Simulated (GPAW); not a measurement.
# The K edge of K

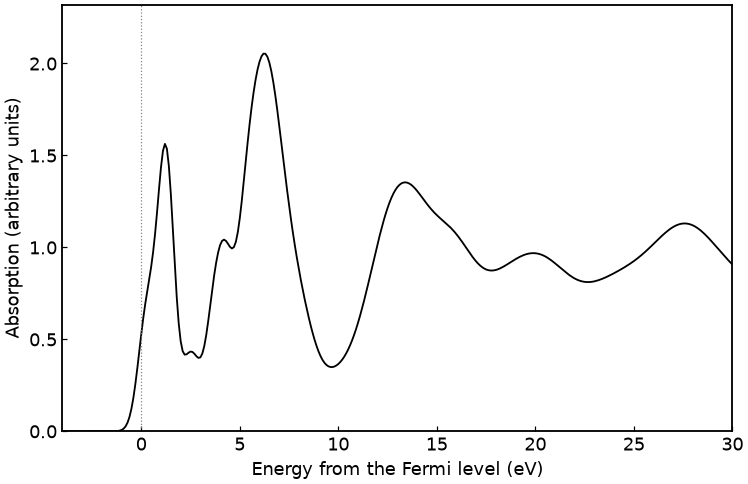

K, cubic, space group Fm3̄m (No. 225), with a = 6.784 Å. The potassium K edge was computed with LDA in GPAW, from dipole transitions into the empty bands. One of the 4 atoms of the repeated cell carries a core hole, and the excited electron sits in the lowest empty state. The lines are broadened by a Gaussian of 0.9 eV full width that widens to 3.5 eV at 25 eV.

The strongest maximum lies 6.2 eV above the Fermi level; further maxima stand at 1.2 eV, 4.2 eV, 13.4 eV, 19.9 eV and 27.6 eV (76 %, 51 %, 66 %, 47 % and 55 % of its height). The holes repeat every 6.8 Å, close enough that they may still act on each other. K normally takes another structure (Im3̄m).

The underlying crystal structure is not the ambient form of K, or its cell was measured under non-ambient conditions.

Run times and hardware (GPAW, LDA, K, cutoff 430 eV), all on 4 MPI ranks of Intel Xeon Platinum 8488C (Sapphire Rapids), shared host:

| run | atoms | k-mesh | spectrum's k-mesh | empty bands | core hole | wall time |
| --- | --- | --- | --- | --- | --- | --- |
| SCF | 1 | 6×6×6 | – | – | – | 4 s |
| core-level spectrum | 4 | 3×3×3 | 4×4×4 | 188 | XCH | 51 s |
